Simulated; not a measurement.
**Mg2+ (doublet): wB97M-V, B2PLYP over a scan of the distance Mg1–Mg2, cc-pVQZ**

Aim: run Mg2+ (doublet) with these functionals over a scan of the distance Mg1–Mg2, and hold them against the top wave-function level at the same points.

Program: an electronic-structure code, Gaussian basis. Level of theory: cc-pVQZ, all electrons in the functionals, frozen cores in the correlation of double hybrids and RPA. These are calculated values, not measurements.

The runs, in order: wB97M-V, B2PLYP, at 2.418 Å; 2.703 Å; 3.042 Å; 3.347 Å; 3.629 Å; 4.285 Å; 4.955 Å; 5.554 Å; 6.699 Å; 8.329 Å; 10.290 Å.

37 further runs of the same task are left out: 32 that didn't finish, 5 set aside as unsound or not needed.

## 1. What is computed

The geometry derives from a PBE0/def2-TZVP stationary point (not a proven minimum). One bond is set to the value named and the two fragments are kept rigid.

2 atoms, charge 1, spin multiplicity 2.

Atoms are counted from 1 here; the program's logs count them from 0.

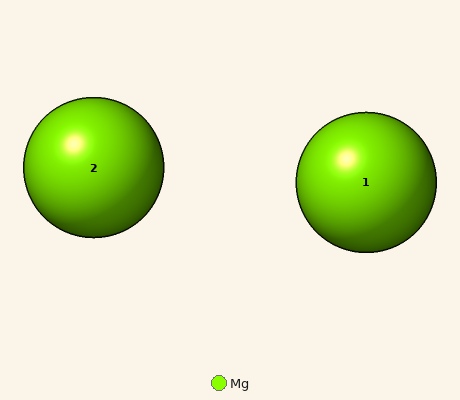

The geometry (magnesium green); atoms are numbered from 1 in the order of the file.

No dispersion term is added; wB97M-V holds VV10 nonlocal correlation.

The geometry shown and the zero of energy belong to the point 3.042 Å. The yardstick, UCCSD(T), and other wave-function levels (R restricted, U unrestricted, valence and pair active spaces) come from earlier runs.

## 2. wB97M-V, 2.418 Å

in.yaml

```yaml
crystal:
  periodic: [false, false, false]
  atoms:
    - {symbol: Mg, position_ang: [0.000000, 0.000000, 0.000000]}
    - {symbol: Mg, position_ang: [0.000000, 0.000000, 2.418000]}
basis:
  gaussian: {orbitals: cc-pVQZ}
total_charge: 1
magnetization: {spin_polarized: true, initial_magnetization: 1}
hamiltonian: {xc: {name: wB97M-V}}
output: {orbitals: {seedname: orbitals}}
```

Started as:

```sh
> dft run in.yaml --threads 1 --pin off --events-out ev --progress --plain --max-ram 2393MiB
```

Output, shortened:

```text
Functional definition: wB97M-V
  name "wB97M-V"
  cite "Mardirossian & Head-Gordon, J. Chem. Phys. 144, 214110 (2016) doi:10.1063/1.4952647"
  cite "Becke, J. Chem. Phys. 107, 8554 (1997) doi:10.1063/1.475007"
  cite "Vydrov & Van Voorhis, J. Chem. Phys. 133, 244103 (2010) doi:10.1063/1.3521275"
  # Of w^i u^j: cxij and so on, Table III.
[...]
  gx(w, u) = 1 - cx + cx01*u + cx10*w
  gss(w, u) = css00 + css04*u^4 + css10*w + css20*w^2 + css43*w^4*u^3
  gos(w, u) = cos00 + cos10*w + (cos20 + cos21*u)*w^2 + (cos60 + cos61*u)*w^6
[...]
      + integral(e_c_pw_mod_opposite_spin*gos(b97_w_opposite, b97_u_opposite)) + vv10(b, c)
616 factors; their error is unknown
168 factors; integrals over basis functions are off by at most 1.7e-4 eV
[...]
mean field -10881.16137361 eV, -399.8753049642 hartree, gradient 8.4e-5 eV, S^2 0.760491; 0 other end points of the search recorded, 0 dependent functions left out
reference -10881.16141470 eV, -399.8753064741 hartree; 12, 11 occupied and 106, 107 virtual orbitals, 616 factors
Total energy: -10881.16141470 eV, -399.8753064741 hartree
```

Run time: 13 s. Hardware: 1 thread of Arm Neoverse V2, shared host; peak memory 0.34 GiB.

From the report: ⟨S²⟩ of the determinant 0.760 (pure doublet: 0.75).

## 3. wB97M-V, 2.703 Å

in.yaml: that of step 2 with these lines changed.

```diff
@@ -4,3 +4,3 @@
     - {symbol: Mg, position_ang: [0.000000, 0.000000, 0.000000]}
-    - {symbol: Mg, position_ang: [0.000000, 0.000000, 2.418000]}
+    - {symbol: Mg, position_ang: [0.000000, 0.000000, 2.703000]}
 basis:
```

Same command.

Output, shortened:

```text
Functional definition: wB97M-V
  name "wB97M-V"
  cite "Mardirossian & Head-Gordon, J. Chem. Phys. 144, 214110 (2016) doi:10.1063/1.4952647"
  cite "Becke, J. Chem. Phys. 107, 8554 (1997) doi:10.1063/1.475007"
  cite "Vydrov & Van Voorhis, J. Chem. Phys. 133, 244103 (2010) doi:10.1063/1.3521275"
  # Of w^i u^j: cxij and so on, Table III.
[...]
  gx(w, u) = 1 - cx + cx01*u + cx10*w
  gss(w, u) = css00 + css04*u^4 + css10*w + css20*w^2 + css43*w^4*u^3
  gos(w, u) = cos00 + cos10*w + (cos20 + cos21*u)*w^2 + (cos60 + cos61*u)*w^6
[...]
      + integral(e_c_pw_mod_opposite_spin*gos(b97_w_opposite, b97_u_opposite)) + vv10(b, c)
616 factors; their error is unknown
168 factors; integrals over basis functions are off by at most 2.3e-4 eV
[...]
mean field -10881.64838387 eV, -399.8932022611 hartree, gradient 1.1e-5 eV, S^2 0.762727; 0 other end points of the search recorded, 0 dependent functions left out
reference -10881.64842725 eV, -399.8932038552 hartree; 12, 11 occupied and 106, 107 virtual orbitals, 616 factors
Total energy: -10881.64842725 eV, -399.8932038552 hartree
```

It took 14 s on 1 thread of Arm Neoverse V2, shared host; peak memory 0.34 GiB.

From the report: ⟨S²⟩ of the determinant 0.763 (pure doublet: 0.75).

## 4. wB97M-V, 3.042 Å

in.yaml: that of step 3 with these lines changed.

```diff
@@ -4,3 +4,3 @@
     - {symbol: Mg, position_ang: [0.000000, 0.000000, 0.000000]}
-    - {symbol: Mg, position_ang: [0.000000, 0.000000, 2.703000]}
+    - {symbol: Mg, position_ang: [0.000000, 0.000000, 3.042000]}
 basis:
```

Launched as before.

Output, shortened:

```text
Functional definition: wB97M-V
  name "wB97M-V"
  cite "Mardirossian & Head-Gordon, J. Chem. Phys. 144, 214110 (2016) doi:10.1063/1.4952647"
  cite "Becke, J. Chem. Phys. 107, 8554 (1997) doi:10.1063/1.475007"
  cite "Vydrov & Van Voorhis, J. Chem. Phys. 133, 244103 (2010) doi:10.1063/1.3521275"
  # Of w^i u^j: cxij and so on, Table III.
[...]
  gx(w, u) = 1 - cx + cx01*u + cx10*w
  gss(w, u) = css00 + css04*u^4 + css10*w + css20*w^2 + css43*w^4*u^3
  gos(w, u) = cos00 + cos10*w + (cos20 + cos21*u)*w^2 + (cos60 + cos61*u)*w^6
[...]
      + integral(e_c_pw_mod_opposite_spin*gos(b97_w_opposite, b97_u_opposite)) + vv10(b, c)
616 factors; their error is unknown
168 factors; integrals over basis functions are off by at most 2.9e-4 eV
[...]
mean field -10881.78542966 eV, -399.8982386008 hartree, gradient 6.1e-5 eV, S^2 0.764448; 0 other end points of the search recorded, 0 dependent functions left out
reference -10881.78547712 eV, -399.8982403450 hartree; 12, 11 occupied and 106, 107 virtual orbitals, 616 factors
Total energy: -10881.78547712 eV, -399.8982403450 hartree
```

Run time: 12 s. Hardware: 1 thread of Arm Neoverse V2, shared host; peak memory 0.34 GiB.

From the report: ⟨S²⟩ of the determinant 0.764 (pure doublet: 0.75).

## 5. wB97M-V, 3.347 Å

in.yaml: that of step 4 with these lines changed.

```diff
@@ -4,3 +4,3 @@
     - {symbol: Mg, position_ang: [0.000000, 0.000000, 0.000000]}
-    - {symbol: Mg, position_ang: [0.000000, 0.000000, 3.042000]}
+    - {symbol: Mg, position_ang: [0.000000, 0.000000, 3.347000]}
 basis:
```

Same command.

Output, shortened:

```text
Functional definition: wB97M-V
  name "wB97M-V"
  cite "Mardirossian & Head-Gordon, J. Chem. Phys. 144, 214110 (2016) doi:10.1063/1.4952647"
  cite "Becke, J. Chem. Phys. 107, 8554 (1997) doi:10.1063/1.475007"
  cite "Vydrov & Van Voorhis, J. Chem. Phys. 133, 244103 (2010) doi:10.1063/1.3521275"
  # Of w^i u^j: cxij and so on, Table III.
[...]
  gx(w, u) = 1 - cx + cx01*u + cx10*w
  gss(w, u) = css00 + css04*u^4 + css10*w + css20*w^2 + css43*w^4*u^3
  gos(w, u) = cos00 + cos10*w + (cos20 + cos21*u)*w^2 + (cos60 + cos61*u)*w^6
[...]
      + integral(e_c_pw_mod_opposite_spin*gos(b97_w_opposite, b97_u_opposite)) + vv10(b, c)
616 factors; their error is unknown
168 factors; integrals over basis functions are off by at most 3.3e-4 eV
[...]
mean field -10881.72548069 eV, -399.8960355167 hartree, gradient 6.6e-5 eV, S^2 0.765130; 1 other end points of the search recorded, 0 dependent functions left out
reference -10881.72553033 eV, -399.8960373411 hartree; 12, 11 occupied and 106, 107 virtual orbitals, 616 factors
Total energy: -10881.72553033 eV, -399.8960373411 hartree
```

Run time: 15 s. Hardware: 1 thread of Arm Neoverse V2, shared host; peak memory 0.33 GiB.

From the report: ⟨S²⟩ of the determinant 0.765 (pure doublet: 0.75).

From 3.042 Å: +0.060 eV.

## 6. wB97M-V, 3.629 Å

in.yaml

```yaml
crystal:
  periodic: [false, false, false]
  atoms:
    - {symbol: Mg, position_ang: [0.000000, 0.000000, 0.000000]}
    - {symbol: Mg, position_ang: [0.000000, 0.000000, 3.629000]}
basis:
  gaussian: {orbitals: cc-pVQZ}
total_charge: 1
magnetization: {spin_polarized: true, initial_magnetization: 1}
hamiltonian: {xc: {name: wB97M-V}}
output: {forces: true, orbitals: {seedname: orbitals}}
```

Launched as before.

Output, shortened:

```text
Functional definition: wB97M-V
  name "wB97M-V"
  cite "Mardirossian & Head-Gordon, J. Chem. Phys. 144, 214110 (2016) doi:10.1063/1.4952647"
  cite "Becke, J. Chem. Phys. 107, 8554 (1997) doi:10.1063/1.475007"
  cite "Vydrov & Van Voorhis, J. Chem. Phys. 133, 244103 (2010) doi:10.1063/1.3521275"
  # Of w^i u^j: cxij and so on, Table III.
[...]
  gx(w, u) = 1 - cx + cx01*u + cx10*w
  gss(w, u) = css00 + css04*u^4 + css10*w + css20*w^2 + css43*w^4*u^3
  gos(w, u) = cos00 + cos10*w + (cos20 + cos21*u)*w^2 + (cos60 + cos61*u)*w^6
[...]
      + integral(e_c_pw_mod_opposite_spin*gos(b97_w_opposite, b97_u_opposite)) + vv10(b, c)
616 factors; their error is unknown
168 factors; integrals over basis functions are off by at most 3.7e-4 eV
[...]
mean field -10881.61065272 eV, -399.8918156669 hartree, gradient 4.2e-5 eV, S^2 0.765551; 1 other end points of the search recorded, 0 dependent functions left out
[...]
reference -10881.61070366 eV, -399.8918175390 hartree; 12, 11 occupied and 106, 107 virtual orbitals, 616 factors
Total energy: -10881.61070366 eV, -399.8918175390 hartree
Atom 0 at     0.000000     0.000000     0.000000 Å, force     0.000000    -0.000000     0.449531 eV/Å
Atom 1 at     0.000000     0.000000     3.629000 Å, force    -0.000000    -0.000000    -0.449531 eV/Å
Dipole moment:    -0.000000     0.000000     0.000000 e Å
```

It took 16 s on 1 thread of Arm Neoverse V2, shared host; peak memory 0.33 GiB.

From the report: ⟨S²⟩ of the determinant 0.766 (pure doublet: 0.75).

From 3.042 Å: +0.175 eV.

## 7. wB97M-V, 4.285 Å

in.yaml: that of step 6 with these lines changed.

```diff
@@ -4,3 +4,3 @@
     - {symbol: Mg, position_ang: [0.000000, 0.000000, 0.000000]}
-    - {symbol: Mg, position_ang: [0.000000, 0.000000, 3.629000]}
+    - {symbol: Mg, position_ang: [0.000000, 0.000000, 4.285000]}
 basis:
```

The command is unchanged.

Output, shortened:

```text
Functional definition: wB97M-V
  name "wB97M-V"
  cite "Mardirossian & Head-Gordon, J. Chem. Phys. 144, 214110 (2016) doi:10.1063/1.4952647"
  cite "Becke, J. Chem. Phys. 107, 8554 (1997) doi:10.1063/1.475007"
  cite "Vydrov & Van Voorhis, J. Chem. Phys. 133, 244103 (2010) doi:10.1063/1.3521275"
  # Of w^i u^j: cxij and so on, Table III.
[...]
  gx(w, u) = 1 - cx + cx01*u + cx10*w
  gss(w, u) = css00 + css04*u^4 + css10*w + css20*w^2 + css43*w^4*u^3
  gos(w, u) = cos00 + cos10*w + (cos20 + cos21*u)*w^2 + (cos60 + cos61*u)*w^6
[...]
      + integral(e_c_pw_mod_opposite_spin*gos(b97_w_opposite, b97_u_opposite)) + vv10(b, c)
616 factors; their error is unknown
168 factors; integrals over basis functions are off by at most 4.1e-4 eV
[...]
mean field -10881.32212870 eV, -399.8812126048 hartree, gradient 3.4e-5 eV, S^2 0.766473; 1 other end points of the search recorded, 0 dependent functions left out
[...]
reference -10881.32218247 eV, -399.8812145806 hartree; 12, 11 occupied and 106, 107 virtual orbitals, 616 factors
Total energy: -10881.32218247 eV, -399.8812145806 hartree
Atom 0 at     0.000000     0.000000     0.000000 Å, force     0.000000     0.000000     0.389459 eV/Å
Atom 1 at     0.000000     0.000000     4.285000 Å, force     0.000000     0.000000    -0.389459 eV/Å
Dipole moment:     0.000000    -0.000000     0.000000 e Å
```

Wall time 16 s (1 thread of Arm Neoverse V2, shared host); peak memory 0.33 GiB.

From the report: ⟨S²⟩ of the determinant 0.766 (pure doublet: 0.75).

From 3.042 Å: +0.463 eV.

## 8. wB97M-V, 4.955 Å

in.yaml: that of step 7 with these lines changed.

```diff
@@ -4,3 +4,3 @@
     - {symbol: Mg, position_ang: [0.000000, 0.000000, 0.000000]}
-    - {symbol: Mg, position_ang: [0.000000, 0.000000, 4.285000]}
+    - {symbol: Mg, position_ang: [0.000000, 0.000000, 4.955000]}
 basis:
```

Launched as before.

Output, shortened:

```text
Functional definition: wB97M-V
  name "wB97M-V"
  cite "Mardirossian & Head-Gordon, J. Chem. Phys. 144, 214110 (2016) doi:10.1063/1.4952647"
  cite "Becke, J. Chem. Phys. 107, 8554 (1997) doi:10.1063/1.475007"
  cite "Vydrov & Van Voorhis, J. Chem. Phys. 133, 244103 (2010) doi:10.1063/1.3521275"
  # Of w^i u^j: cxij and so on, Table III.
[...]
  gx(w, u) = 1 - cx + cx01*u + cx10*w
  gss(w, u) = css00 + css04*u^4 + css10*w + css20*w^2 + css43*w^4*u^3
  gos(w, u) = cos00 + cos10*w + (cos20 + cos21*u)*w^2 + (cos60 + cos61*u)*w^6
[...]
      + integral(e_c_pw_mod_opposite_spin*gos(b97_w_opposite, b97_u_opposite)) + vv10(b, c)
616 factors; their error is unknown
168 factors; integrals over basis functions are off by at most 4.1e-4 eV
[...]
mean field -10881.10920911 eV, -399.8733879539 hartree, gradient 5.0e-5 eV, S^2 0.766561; 1 other end points of the search recorded, 0 dependent functions left out
[...]
reference -10881.10926488 eV, -399.8733900035 hartree; 12, 11 occupied and 106, 107 virtual orbitals, 616 factors
Total energy: -10881.10926488 eV, -399.8733900035 hartree
Atom 0 at     0.000000     0.000000     0.000000 Å, force     0.000000    -0.000000     0.253703 eV/Å
Atom 1 at     0.000000     0.000000     4.955000 Å, force     0.000000     0.000000    -0.253703 eV/Å
Dipole moment:     0.000000    -0.000000    -0.000000 e Å
```

It took 15 s on 1 thread of Arm Neoverse V2, shared host; peak memory 0.32 GiB.

From the report: ⟨S²⟩ of the determinant 0.767 (pure doublet: 0.75).

From 3.042 Å: +0.676 eV.

## 9. wB97M-V, 5.554 Å

in.yaml

```yaml
crystal:
  periodic: [false, false, false]
  atoms:
    - {symbol: Mg, position_ang: [0.000000, 0.000000, 0.000000]}
    - {symbol: Mg, position_ang: [0.000000, 0.000000, 5.554000]}
basis:
  gaussian: {orbitals: cc-pVQZ}
total_charge: 1
magnetization: {spin_polarized: true, initial_magnetization: 1}
hamiltonian: {xc: {name: wB97M-V}}
output: {orbitals: {seedname: orbitals}}
```

The command is unchanged.

Output, shortened:

```text
Functional definition: wB97M-V
  name "wB97M-V"
  cite "Mardirossian & Head-Gordon, J. Chem. Phys. 144, 214110 (2016) doi:10.1063/1.4952647"
  cite "Becke, J. Chem. Phys. 107, 8554 (1997) doi:10.1063/1.475007"
  cite "Vydrov & Van Voorhis, J. Chem. Phys. 133, 244103 (2010) doi:10.1063/1.3521275"
  # Of w^i u^j: cxij and so on, Table III.
[...]
  gx(w, u) = 1 - cx + cx01*u + cx10*w
  gss(w, u) = css00 + css04*u^4 + css10*w + css20*w^2 + css43*w^4*u^3
  gos(w, u) = cos00 + cos10*w + (cos20 + cos21*u)*w^2 + (cos60 + cos61*u)*w^6
[...]
      + integral(e_c_pw_mod_opposite_spin*gos(b97_w_opposite, b97_u_opposite)) + vv10(b, c)
616 factors; their error is unknown
168 factors; integrals over basis functions are off by at most 3.7e-4 eV
[...]
mean field -10880.98365177 eV, -399.8687738070 hartree, gradient 2.9e-5 eV, S^2 0.764643; 1 other end points of the search recorded, 0 dependent functions left out
reference -10880.98370930 eV, -399.8687759210 hartree; 12, 11 occupied and 106, 107 virtual orbitals, 616 factors
Total energy: -10880.98370930 eV, -399.8687759210 hartree
```

Wall time 11 s (1 thread of Arm Neoverse V2, shared host); peak memory 0.32 GiB.

From the report: ⟨S²⟩ of the determinant 0.765 (pure doublet: 0.75).

From 3.042 Å: +0.802 eV.

## 10. wB97M-V, 6.699 Å

in.yaml: that of step 9 with these lines changed.

```diff
@@ -4,3 +4,3 @@
     - {symbol: Mg, position_ang: [0.000000, 0.000000, 0.000000]}
-    - {symbol: Mg, position_ang: [0.000000, 0.000000, 5.554000]}
+    - {symbol: Mg, position_ang: [0.000000, 0.000000, 6.699000]}
 basis:
```

The command is unchanged.

Output, shortened:

```text
Functional definition: wB97M-V
  name "wB97M-V"
  cite "Mardirossian & Head-Gordon, J. Chem. Phys. 144, 214110 (2016) doi:10.1063/1.4952647"
  cite "Becke, J. Chem. Phys. 107, 8554 (1997) doi:10.1063/1.475007"
  cite "Vydrov & Van Voorhis, J. Chem. Phys. 133, 244103 (2010) doi:10.1063/1.3521275"
  # Of w^i u^j: cxij and so on, Table III.
[...]
  gx(w, u) = 1 - cx + cx01*u + cx10*w
  gss(w, u) = css00 + css04*u^4 + css10*w + css20*w^2 + css43*w^4*u^3
  gos(w, u) = cos00 + cos10*w + (cos20 + cos21*u)*w^2 + (cos60 + cos61*u)*w^6
[...]
      + integral(e_c_pw_mod_opposite_spin*gos(b97_w_opposite, b97_u_opposite)) + vv10(b, c)
616 factors; their error is unknown
168 factors; integrals over basis functions are off by at most 2.4e-4 eV
[...]
mean field -10880.86000682 eV, -399.8642299389 hartree, gradient 3.8e-5 eV, S^2 0.758305; 1 other end points of the search recorded, 0 dependent functions left out
reference -10880.86006598 eV, -399.8642321130 hartree; 12, 11 occupied and 106, 107 virtual orbitals, 616 factors
Total energy: -10880.86006598 eV, -399.8642321130 hartree
```

Wall time 12 s (1 thread of Arm Neoverse V2, shared host); peak memory 0.32 GiB.

From the report: ⟨S²⟩ of the determinant 0.758 (pure doublet: 0.75).

From 3.042 Å: +0.925 eV.

## 11. wB97M-V, 8.329 Å

in.yaml

```yaml
crystal:
  periodic: [false, false, false]
  atoms:
    - {symbol: Mg, position_ang: [0.000000, 0.000000, 0.000000]}
    - {symbol: Mg, position_ang: [0.000000, 0.000000, 8.329000]}
basis:
  gaussian: {orbitals: cc-pVQZ}
total_charge: 1
magnetization: {spin_polarized: true, initial_magnetization: 1}
hamiltonian: {xc: {name: wB97M-V}}
output: {forces: true, orbitals: {seedname: orbitals}}
```

Same command.

Output, shortened:

```text
Functional definition: wB97M-V
  name "wB97M-V"
  cite "Mardirossian & Head-Gordon, J. Chem. Phys. 144, 214110 (2016) doi:10.1063/1.4952647"
  cite "Becke, J. Chem. Phys. 107, 8554 (1997) doi:10.1063/1.475007"
  cite "Vydrov & Van Voorhis, J. Chem. Phys. 133, 244103 (2010) doi:10.1063/1.3521275"
  # Of w^i u^j: cxij and so on, Table III.
[...]
  gx(w, u) = 1 - cx + cx01*u + cx10*w
  gss(w, u) = css00 + css04*u^4 + css10*w + css20*w^2 + css43*w^4*u^3
  gos(w, u) = cos00 + cos10*w + (cos20 + cos21*u)*w^2 + (cos60 + cos61*u)*w^6
[...]
      + integral(e_c_pw_mod_opposite_spin*gos(b97_w_opposite, b97_u_opposite)) + vv10(b, c)
616 factors; their error is unknown
168 factors; integrals over basis functions are off by at most 1.9e-4 eV
[...]
mean field -10880.81471902 eV, -399.8625656430 hartree, gradient 5.7e-5 eV, S^2 0.755279; 1 other end points of the search recorded, 0 dependent functions left out
[...]
reference -10880.81478168 eV, -399.8625679457 hartree; 12, 11 occupied and 106, 107 virtual orbitals, 616 factors
Total energy: -10880.81478168 eV, -399.8625679457 hartree
Atom 0 at     0.000000     0.000000     0.000000 Å, force    -0.000000    -0.000000     0.012349 eV/Å
Atom 1 at     0.000000     0.000000     8.329000 Å, force    -0.000000     0.000000    -0.012349 eV/Å
Dipole moment:     0.000000    -0.000000     0.000000 e Å
```

It took 20 s on 1 thread of Arm Neoverse V2, shared host; peak memory 0.3 GiB.

From the report: ⟨S²⟩ of the determinant 0.755 (pure doublet: 0.75).

From 3.042 Å: +0.971 eV.

## 12. wB97M-V, 10.290 Å

in.yaml: that of step 11 with these lines changed.

```diff
@@ -4,3 +4,3 @@
     - {symbol: Mg, position_ang: [0.000000, 0.000000, 0.000000]}
-    - {symbol: Mg, position_ang: [0.000000, 0.000000, 8.329000]}
+    - {symbol: Mg, position_ang: [0.000000, 0.000000, 10.290000]}
 basis:
```

Launched as before.

Output, shortened:

```text
Functional definition: wB97M-V
  name "wB97M-V"
  cite "Mardirossian & Head-Gordon, J. Chem. Phys. 144, 214110 (2016) doi:10.1063/1.4952647"
  cite "Becke, J. Chem. Phys. 107, 8554 (1997) doi:10.1063/1.475007"
  cite "Vydrov & Van Voorhis, J. Chem. Phys. 133, 244103 (2010) doi:10.1063/1.3521275"
  # Of w^i u^j: cxij and so on, Table III.
[...]
  gx(w, u) = 1 - cx + cx01*u + cx10*w
  gss(w, u) = css00 + css04*u^4 + css10*w + css20*w^2 + css43*w^4*u^3
  gos(w, u) = cos00 + cos10*w + (cos20 + cos21*u)*w^2 + (cos60 + cos61*u)*w^6
[...]
      + integral(e_c_pw_mod_opposite_spin*gos(b97_w_opposite, b97_u_opposite)) + vv10(b, c)
616 factors; their error is unknown
168 factors; integrals over basis functions are off by at most 2.5e-4 eV
[...]
mean field -10880.80235801 eV, -399.8621113840 hartree, gradient 1.4e-5 eV, S^2 0.754121; 0 other end points of the search recorded, 0 dependent functions left out
[...]
reference -10880.80242509 eV, -399.8621138493 hartree; 12, 11 occupied and 106, 107 virtual orbitals, 616 factors
Total energy: -10880.80242509 eV, -399.8621138493 hartree
Atom 0 at     0.000000     0.000000     0.000000 Å, force    -0.000000    -0.000000     0.002805 eV/Å
Atom 1 at     0.000000     0.000000    10.290000 Å, force     0.000000    -0.000000    -0.002805 eV/Å
Dipole moment:    -0.000000     0.000000     0.000000 e Å
```

It took 11 s on 1 thread of Arm Neoverse V2, shared host.

From the report: ⟨S²⟩ of the determinant 0.754 (pure doublet: 0.75).

From 3.042 Å: +0.983 eV.

## 13. B2PLYP, 2.418 Å

in.yaml

```yaml
crystal:
  periodic: [false, false, false]
  atoms:
    - {symbol: Mg, position_ang: [0.000000, 0.000000, 0.000000]}
    - {symbol: Mg, position_ang: [0.000000, 0.000000, 2.418000]}
basis:
  gaussian: {orbitals: cc-pVQZ}
total_charge: 1
magnetization: {spin_polarized: true, initial_magnetization: 1}
hamiltonian: {xc: {name: B2PLYP}}
correlation: {electrons: outside_noble_gas}
```

Launched as before.

Output, shortened:

```text
Functional definition: B2PLYP
  name "B2PLYP"
  cite "Grimme, J. Chem. Phys. 124, 034108 (2006) doi:10.1063/1.2148954"
  cite "Becke, Phys. Rev. A 38, 3098 (1988) doi:10.1103/PhysRevA.38.3098"
  cite "Lee, Yang & Parr, Phys. Rev. B 37, 785 (1988) doi:10.1103/PhysRevB.37.785"
[...]
672 factors; integrals over basis functions are off by at most 7.2e-4 eV
[...]
mean field -10875.32159481 eV, -399.6606970514 hartree, gradient 4.4e-6 eV, S^2 0.781773; 0 other end points of the search recorded, 0 dependent functions left out
10 core orbitals not correlated: weight in the atoms' cores, before any rotation towards them, 1.000 or more for the frozen orbitals, at most 0.000 for the correlated occupied ones
reference -10875.32171693 eV, -399.6607015393 hartree; 2, 1 occupied and 106, 107 virtual orbitals, 672 factors
second order -1.14927543 eV of doubles, -0.00000000 eV of singles
Total energy: -10875.63202129 eV, -399.6721050144 hartree
```

It took 5 s on 1 thread of Arm Neoverse V2, shared host.

From the report: ⟨S²⟩ of the determinant 0.782 (pure doublet: 0.75).

(Part 1 of 2 ends here.)
